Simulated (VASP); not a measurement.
# Atoms in RhGe

RhGe (space group Pnma, No. 62), a = 5.608 Å, b = 3.371 Å and c = 6.324 Å. This is the relaxed structure, by PBEsol in VASP.

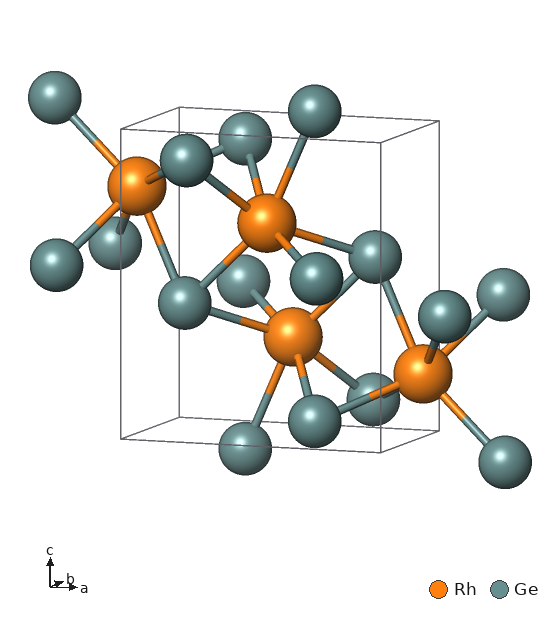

Thin lines mark the conventional cell. Atoms beyond the cell are drawn where they complete the neighbours of those inside.

Around each Rh lie six Ge, 2.47–2.55 Å away. Each Ge is bound to six Rh. Taken together, the bonds run through the whole crystal in three dimensions.

With 4 formula units in a cell of 119.6 Å³ the density is 9.75 g/cm³. The relaxed cell's volume is 0.4 % smaller than the measured one.

Run time: 5.3 min on 8 MPI ranks of AMD EPYC 9R45 (Zen 5), shared host (VASP, cell relaxation, PBEsol, GeRh, 8 atoms, k-mesh 4×6×3, cutoff 520 eV).
